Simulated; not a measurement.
# The g tensor of Ba3Mn2O8, calculated

What g values does Ba3Mn2O8 have, along which axes, and how far do they hang on the level of theory? The results are then compared with published measurements.

Main program and level: unnamed code; DFT, PBE+U, plane-wave PAW, PAW set soft_2, collinear spin, scalar-relativistic.

Report form: the programs' logs are mostly left out.

**1. The starting structure**

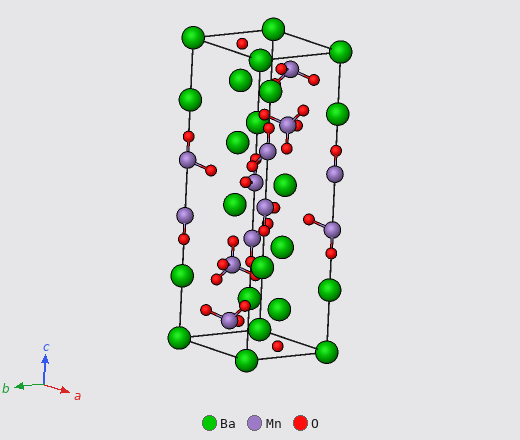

The starting structure, seen from a free direction (barium green, manganese light purple, oxygen red). This picture shows the conventional cell, with its axes. Some periodic images of atoms are drawn too.

The structure is an entry of the Crystallography Open Database.

The 2 Mn moments of the cell that is run start parallel. In a paramagnet exchange averages the ions' tensors into one line, which the cell's tensor stands for; it tells nothing where the spins pair up instead.

**2. Ground state and spin-orbit pass**

One collinear run gives the spin density, also at the nuclei; a second pass then couples the two spin channels by spin-orbit coupling for several directions of the moment, which gives orbital moments and direction energies. U = 4 eV on Mn is meant to offset the tendency of semilocal functionals to spread the spin.

input.yaml

```yaml
crystal:
  lattice:
    - [2.855364, 1.648545174, 7.1479433333]
    - [-2.855364, 1.648545174, 7.1479433333]
    - [0.0, -3.2970903481, 7.1479433333]
  atoms:
    - { symbol: Ba, position: [0.79308, 0.79308, 0.79308] }
    - { symbol: Ba, position: [0.20692, 0.20692, 0.20692] }
    - { symbol: Ba, position: [0.0, 0.0, 0.0] }
    - { symbol: Mn, position: [0.59292, 0.59292, 0.59292], spin: 2.0 }
    - { symbol: Mn, position: [0.40708, 0.40708, 0.40708], spin: 2.0 }
    - { symbol: O, position: [0.67086, 0.67086, 0.67086] }
    - { symbol: O, position: [0.32914, 0.32914, 0.32914] }
    - { symbol: O, position: [0.27287, 0.75812, 0.27287] }
    - { symbol: O, position: [0.27287, 0.27287, 0.75812] }
    - { symbol: O, position: [0.75812, 0.27287, 0.27287] }
    - { symbol: O, position: [0.72713, 0.24188, 0.72713] }
    - { symbol: O, position: [0.24188, 0.72713, 0.72713] }
    - { symbol: O, position: [0.72713, 0.72713, 0.24188] }
magnetization:
  spin_polarized: true
kpoints:
  mp_grid: { grid: [3, 3, 3] }
scf:
  lower_state_search: "off"
  occupations: { method: fermi_dirac, width: 0.01 }
hamiltonian:
  xc: pbe
  hubbard: [{ species: Mn, l: d, u_eff: 4 }]
output:
  efg:
    contact_densities: true
    quadrupole_moments_barn: { Ba: 0.236, Mn: 0.33, O: -0.02558 }
  forces: true
  eigenstates:
    nscf_kmesh: { grid: [3, 3, 3] }
    top_band: c94
    magnetocrystalline_anisotropy:
      directions: [[1, 0, 0], [0, 1, 0], [0, 0, 1], [1, 1, 0], [1, 0, 1], [0, 1, 1]]
# [... lines on directions and stored grids left out ...]
```

Command:

```console
$ dft run input.yaml --threads 4 --pin off --max-ram 8192MiB --backend cpu --events-out ev --progress --plain --runs-dir out
```

The job ended after 69 s (4 threads of Arm Neoverse V2, shared host; peak memory 1 GiB; 4.4 min of CPU time).

The cell carries 4.00 μB, S = 1 on each ion. Mn (atom 5) has 4 O at 1.67 to 1.71 Å round it and 1.56 μB in its sphere.

The spin-orbit pass, by direction of the magnetisation (its table summed over the atoms):

```
direction  energy (meV)  orbital moment (μB)  on atom 5 (μB)
  [1 0 0]        0.0000              -0.0445         -0.0253
  [0 1 0]        0.0000              -0.0445         -0.0253
  [0 0 1]        0.1035              -0.0411         -0.0258
  [1 1 0]        0.0000              -0.0445         -0.0253
  [1 0 1]        0.0517              -0.0428         -0.0255
  [0 1 1]        0.0517              -0.0428         -0.0255
```

With g(n) = 2.0023 + L(n)/S, L and S summed over the cell's ions (S = 2), fitted to a symmetric tensor and averaged over the point group, the principal values are:

```
     g  axis x  axis y  axis z
1.9801    0.00    1.00    0.00
1.9801    1.00    0.00    0.00
1.9818    0.00    0.00    1.00
```

One ion alone (atom 5, its own sphere) gives 1.977 (mean; the three values lie within 0.002). The cell's tensor adds the ligands' share.

The direction energies per ion, fitted to a tensor and divided by S(S − 1/2), give D = +0.835 cm⁻¹ (+25 GHz).

Isotropic hyperfine couplings from the spin density at the nuclei:

```
atom  nucleus  atoms with this value  A_iso (MHz)
   4     ⁵⁵Mn                      2       -110.9
   3    ¹³⁷Ba                      1         32.5
   1    ¹³⁷Ba                      2         13.1
   8      ¹⁷O                      6         -1.5
   6      ¹⁷O                      2         -0.4
```

The ion's own value rests on core polarisation and comes out too small in this program at this level.

**3. Cost against result**

No level is known beforehand to be right for these quantities, so the functional, U, numerical settings, the datasets and the positions are varied. All functionals run on PAW datasets made for PBE.

Times are on 4 threads of Arm Neoverse V2, shared host.

```
                                 run   mesh  time  moment (μB)      g₁      g₂      g₃  D (MHz)  A_iso ⁵⁵Mn (MHz)  A_iso ¹³⁷Ba (MHz)
                       PBE+U Mn 4 eV  3×3×3  69 s         2.00  1.9801  1.9801  1.9818    25020            -110.9               32.5
                                 PBE  3×3×3  66 s         2.00  1.9751  1.9751  1.9757    26589            -106.5               42.8
                                 LDA  3×3×3  22 s         2.00  1.9685  1.9686  1.9688    33623            -108.1               48.1
                       PBE+U Mn 2 eV  3×3×3  67 s         2.00  1.9774  1.9774  1.9785    23218            -108.4               38.0
                       PBE+U Mn 6 eV  3×3×3  67 s         2.00  1.9822  1.9822  1.9850    34040            -114.2               24.8
                              r2SCAN  3×3×3  44 s         2.00  1.9831  1.9831  1.9842    15202             -82.7               34.7
    PBE+U Mn 4 eV, relaxed positions  3×3×3  68 s         2.00  1.9800  1.9800  1.9819    24675            -111.0               30.8
         PBE+U Mn 4 eV, coarser mesh  2×2×2  64 s         2.00  1.9797  1.9797  1.9815    26899            -108.7               28.2
           PBE+U Mn 4 eV, finer mesh  5×5×5  97 s         2.00  1.9800  1.9800  1.9818    24913            -110.8               32.6
PBE+U Mn 4 eV, 50 % more empty bands  3×3×3  72 s         2.00  1.9799  1.9799  1.9816    24922            -110.9               32.5
        PBE+U Mn 4 eV, cutoff 750 eV  3×3×3  84 s         2.00  1.9800  1.9801  1.9818    25018            -110.9               32.5
        PBE+U Mn 4 eV, cutoff 350 eV  3×3×3  66 s         2.00  1.9801  1.9801  1.9818    24871            -110.7               32.4
     PBE+U Mn 4 eV, smearing 0.05 eV  3×3×3  68 s         2.00  1.9801  1.9801  1.9818    25020            -110.9               32.5
                    PBEsol+U Mn 4 eV  3×3×3  68 s         2.00  1.9781  1.9781  1.9798    26513            -119.0               34.8
         PBE+U Mn 4 eV, JTH datasets  3×3×3  66 s         2.00  1.9783  1.9783  1.9792    25332            -107.9               33.5
                               HSE06  2×2×2  48 s         2.00       -       -       -        -            -128.1               27.8
```

**4. A run with a fault**

One setting is now spoilt on purpose, to see whether the program objects and how far the results move.

input.yaml, as its differences from that of step 2:

```diff
@@ -36,5 +36,4 @@
     nscf_kmesh: { grid: [3, 3, 3] }
-    top_band: c94
+    top_band: c18
     magnetocrystalline_anisotropy:
       directions: [[1, 0, 0], [0, 1, 0], [0, 0, 1], [1, 1, 0], [1, 0, 1], [0, 1, 1]]
-# [... lines on directions and stored grids left out ...]
```

Wall time 12 s (4 threads); peak memory 0.93 GiB.

The run ended with the error above. The fault: the empty bands end far under 20 eV over the Fermi level. The fix: ask for empty bands up to 20 eV above the Fermi level.

**5. Against experiment**

```
                      quantity  measured             calculated            run                      agreement
mean of the principal g values  1.98 [1]  1.981 (1.981 relaxed)  PBE+U Mn 4 eV  97 % of the shift from 2.0023
```

[1] X-band ESR; “Singlet Ground State and Magnetization Plateaus in Ba3Mn2O8” (2001; arxiv:cond-mat/0102026). In a concentrated magnet the measured line also shifts with demagnetisation and short-range order, most at low temperature and high field.

**6. What came out**

| Property | Result |
| --- | --- |
| spin | S = 1 on Mn (as for Mn⁵⁺ d²), 4 O at 1.67 to 1.71 Å |
| g | ⊥ 1.9801, ∥ 1.9818 |
| D | +0.835 cm⁻¹ (+25 GHz) |
| A_iso on Mn, atom 4 | -110.9 MHz (⁵⁵Mn) |
| A_iso on Ba, atom 3 | 32.5 MHz (¹³⁷Ba), unsettled: 24.8 to 48.1 over the runs |
| A_iso on Ba, atom 1 | 13.1 MHz (¹³⁷Ba), unsettled: 4.0 to 25.9 over the runs |
| A_iso on O, atom 8 | -1.5 MHz (¹⁷O), unsettled: -5.7 to 0.0 over the runs |

What this shows: As a paramagnet of local spins, Ba3Mn2O8 has S = 1 on each ion and g = ⊥ 1.9801, ∥ 1.9818, with D = +0.835 cm⁻¹ (+25 GHz) (PBE+U Mn 4 eV); the run puts the contact coupling on Mn at -111 MHz. Against experiment the mean of the principal g values is off by +0.001. The shift is negative: in a shell less than half full the orbital moment opposes the spin. D > 0: the spin prefers the plane across the main axis. The mean g shift is -0.027 at U = 0 eV, -0.025 at U = 2 eV, -0.022 at U = 4 eV and -0.019 at U = 6 eV. The changes tried in mesh, the number of bands, cutoff and smearing move g by 0.0004 at most. Over the levels the principal g values move by up to 0.0162. Other datasets (JTH, at their own cutoff of 1380 eV) move it by 0.0026. The hybrid run has a coarser mesh, so its couplings may mix the effects of exchange and sampling. Over the levels whose D holds up it spans +0.507 cm⁻¹ (+15.2 GHz) to +1.14 cm⁻¹ (+34 GHz). Relaxing the positions moves the mean g by +0.0000 and D from 25020 to 24675 MHz. Orbital moments are counted in the atomic spheres alone. The contact coupling of a d ion comes from core polarisation, which the runs underestimate, at times by more than half, by the functional and perhaps by the program's treatment of the core; the orbital part of the hyperfine coupling isn't included. Contact couplings are scalar-relativistic, without spin-orbit terms, which matters on the heavy nuclei. The parallel pattern is a device, not a claim about the crystal's order. In it the couplings also hold the fields sent by neighbouring ions, which cancel in part in other patterns, so they aren't those of a dilute ion. In a concentrated magnet the direction energies also hold anisotropic exchange, and the dipolar anisotropy, which can be as large as this, is left out, so the crystal's easy axis can differ.

Not shown: 1 run that was refused.

[Logs are printed without paths, hosts, clocks, repeated set-up lines and the standing remarks that a program may print on its own settings, such as how far it seeks lower states.]

[Hosts, paths, dates, database ids (printed as entryN), source tags and the programs' standing remarks are cut or masked in the printed files.]

[A later check with an all-electron program, on Mn²⁺ in one crystal, gave about the same coupling, so for Mn the shortfall against experiment is probably not the program's treatment of the core; other ions were not checked so.]
